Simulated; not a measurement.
# BeTe: thermal expansion from first principles

BeTe (space group F4̄3m, No. 216); a = 5.717 Å. Computed with RPBE phonons from the program in the quasi-harmonic approximation.

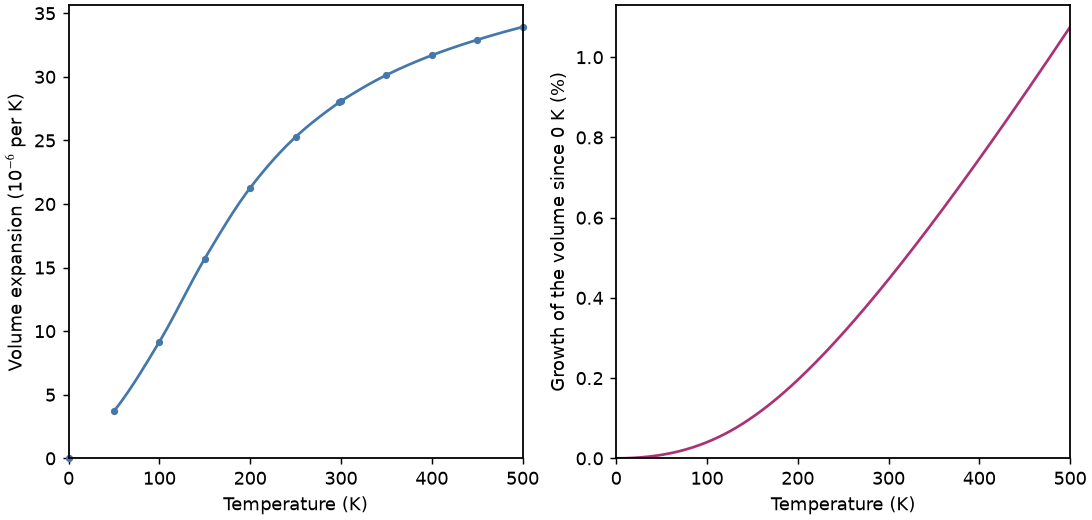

At 300 K the volume grows by 28.1 × 10⁻⁶ per kelvin, which is 9.4 × 10⁻⁶ for a length. From 0 to 500 K the volume grows by 1.08 % in all. The quasi-harmonic approximation behind this lets the phonons depend on the volume and on nothing else, which fails near melting.

Cost of the run (DFPT phonons and thermal expansion, RPBE, BeTe, 2 atoms, k-mesh 8×8×8, cutoff 487.2 eV, q-mesh 4×4×4): 13 min of wall time on 2 threads of Arm Neoverse V2, shared host.
